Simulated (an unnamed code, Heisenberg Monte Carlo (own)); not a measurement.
# CoO: checking a spin model with pencil and paper

Task: from a short table of exchange couplings for CoO, derive the molecular field and what follows from it.

Program: the unnamed code. Level of theory: PBE with U = 3.5 eV on Co d; plane-wave spin-polarised DFT, collinear, default PAW files, exchange couplings from one run's states. Results are calculated unless marked as measured.

In doubt: couplings from runs with rigid moments are approximate, which bears on exchange couplings and what follows from them.

### Step 1. Set-up

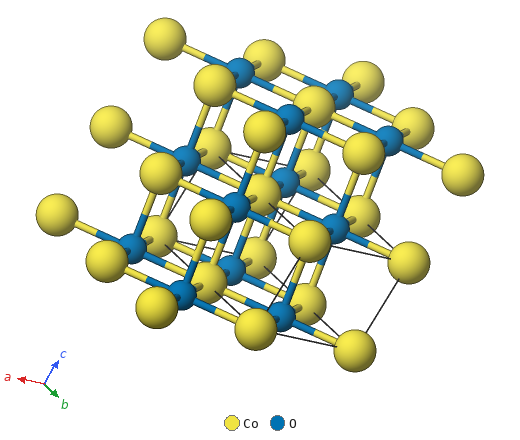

The starting structure, seen from a free direction (cobalt yellow, oxygen blue). 2×1×2 cells are drawn. Some periodic images of atoms are drawn too.

### Step 2. The couplings

input.yaml

```yaml
crystal:
  lattice:
    - [-1.508, 1.508, 2.1072475377]
    - [3.016, -3.016, 4.2144950754]
    - [1.508, 1.508, -2.1072475377]
  atoms:
    - { symbol: Co, position: [0.0, 0.0, 0.0], spin: 2.5 }
    - { symbol: Co, position: [0.0, 0.5, 0.0], spin: -2.5 }
    - { symbol: O, position: [0.5, 0.25, 0.0] }
    - { symbol: O, position: [0.5, 0.75, 0.0] }
magnetization:
  spin_polarized: true
kpoints:
  mp_grid: { grid: [14, 7, 14] }
  band_path:
    path:
      - [0.0, 0.0, 0.0]
      - [0.3445074879, -0.6890149759, 0.3445074879]
      - [0.6554925121, -0.3109850241, -0.3445074879]
      - [0.5, 0.0, -0.5]
      - [0.0, 0.0, 0.0]
      - [0.5, 0.5, -0.5]
      - [0.6859850241, 0.1280299517, -0.3140149759]
    npoints: 11
hamiltonian:
  xc: pbe
  hubbard:
    sites: [{ species: Co, l: d, u_eff: 3.5, starting_ns: occupation_matrices }]
scf:
  occupations: { method: fermi_dirac, width: 0.02 }
  lower_state_search: "off"
output:
  write_bands: true
  eigenstates:
    nscf_kmesh: { grid: [16, 8, 16] }
    top_band: c46
    exchange_couplings: { magnetic: [{ species: Co }] }
checkpoint:
  read: ground.run
```

Command:

```sh
$ dft run input.yaml --threads 2 --pin off --max-ram 5120MiB --backend cpu --events-out ev --progress --plain --runs-dir out
```

Numbers of over 12 decimals in the logs are rounded to 6 here.

The log of the run:

```text
[...]
k-point 1 ↑: bands = [... 19 lower, 11.4930, 11.6931, 11.8064, 12.1780, 15.6051, 15.8645, 16.7715, 16.9274, ... 4 higher]
  k-point 2 ↑: bands = [... 19 lower, 11.5080, 11.7011, 12.0225, 12.2019, 15.6230, 16.1709, 16.9230, 17.4238, ... 4 higher]
  k-point 371 ↓: bands = [... 19 lower, 11.7226, 11.9457, 12.2491, 12.5893, 15.8848, 16.7051, 16.7585, 21.0902, ... 4 higher]
Occupation matrices written to <dir>
[key lines of the parts left out:]
SCF converged after 16 iterations
Magnetization: 0.0000 μB (23.0000 up, 23.0000 down)
Free energy (F): -11382.903297 eV
Fermi energy:    14.174508 eV
```

Run time: 4.5 min. Hardware: 2 threads of Arm Neoverse V1, shared host; peak memory 2.2 GiB; 8.9 min of CPU time.

No rotation is typed; constrained moments failed or did not fit here, and the run fell back to rigid ones.

This run about the antiferromagnetic state, at rigid moments, gave the couplings below. The convention is E = −Σ J_ij e_i·e_j over ordered pairs of unit vectors, so every pair counts twice and J > 0 favours parallel moments. The Co atoms that carry the moments see the same couplings, so one of them stands for all; s is +1 for neighbours whose moment is parallel in this state and −1 for opposed ones.

```
distance (Å)  neighbours z   s  J (meV)
        3.00             4  +1    0.878
        3.00             4  -1   -0.463
        3.02             2  +1    0.741
        3.02             2  -1   -0.398
        4.21             2  -1    -8.01
        4.27             4  -1    -7.89
```

Shells beyond 4.27 Å are left out: from this cut on the running sum stays, over the next shells, within 2.5 % of the sum out to 9.5 Å, so closeness to the program's value is partly built in; the exercise shows the formula.

### Step 3. Mean-field temperature

In mean field each spin sees h = 2 J₀ m along its own direction, with J₀ = Σ z s J (the 2 comes from counting each pair twice). For classical unit spins m = coth x − 1/x with x = h/k_BT, which is x/3 for small x, so order sets in at k_BT = 2 J₀/3.

| distance (Å) | z × s × J | term (meV) | running J₀ (meV) | 2 J₀/3k_B (K) |
| --- | --- | --- | --- | --- |
| 3.00 | 4 × (+1) × (0.878) | 3.51 | 3.51 | 27.2 |
| 3.00 | 4 × (-1) × (-0.463) | 1.85 | 5.36 | 41.5 |
| 3.02 | 2 × (+1) × (0.741) | 1.48 | 6.85 | 53.0 |
| 3.02 | 2 × (-1) × (-0.398) | 0.796 | 7.64 | 59.1 |
| 4.21 | 2 × (-1) × (-8.01) | 16.0 | 23.7 | 183 |
| 4.27 | 4 × (-1) × (-7.89) | 31.6 | 55.2 | 427 |

With k_B = 0.08617 meV/K: T = 2 × 55.22 / (3 × 0.08617) = 427 K. The program, summing all shells, gives 418 K.

### Step 4. A check against total energies

The energy of a collinear order is −Σ z s J a spin, with the signs s of that order. Summed by program over every pair out to 9.5 Å, against the free energies of self-consistent runs at a smearing of 0.02 eV (meV a magnetic atom, above «antiferro q=(0,1/2,0) +−»; q in fractions of the reciprocal vectors of the smallest cell):

| typed order | from the couplings | self-consistent | largest moment (μB) |
| --- | --- | --- | --- |
| ferro + | 102 | 98.4 | 2.59 |
| antiferro q=(0,0,1/2) +− | 103 | 114 | 2.59 |
| antiferro q=(1/2,1/2,1/2) +− | 103 | 114 | 2.58 |

### Step 5. Summary of results

```json
{"J₀ from the table": "55.2 meV", "mean-field temperature by hand": "427 K", "mean-field temperature of the program": "418 K"}
```

What this shows: The table gives J₀ = 55.2 meV and a mean-field temperature of 427 K, 2.3 % from the program's value. Summed by distance, the neighbours at 4.27 Å support the order most, with 31.6 meV. The couplings miss the energies of the other orders by up to 10 %; leaving out the last 1 Å of pairs moves the sums by up to 0.189 meV. Fluctuations lower the estimate: 329 K by Tyablikov, 311 K by Monte Carlo (own code), smoothed heat-capacity peak and 347 K by its susceptibility peak, against 418 K in mean field.

What this leaves open: This exercise is set only for crystals whose listed pairs give the program's mean-field value within 4 %, so that agreement is no test of the method. Temperatures are for classical spins of fixed length. Couplings at rigid moments can miss size and sign. The cell is a database entry; whether it is the phase that this substance takes at low temperature was not checked, so the results belong to this structure alone. The program's own search for lower states was off in the run that this rests on.

[Logs and program files are shortened in this print: banners, set-up blocks, solver, clock and traceback lines can be left out without a mark of their own.]

[Logs are printed without paths, hosts, clocks, repeated set-up lines and the standing remarks that a program may print on its own settings, such as how far it seeks lower states.]

[Hosts, paths, dates, database ids (printed as entryN), source tags and the programs' standing remarks are cut or masked in the printed files.]

[Where a cell is said to come from a database of computed structures, the database is the Materials Project.]
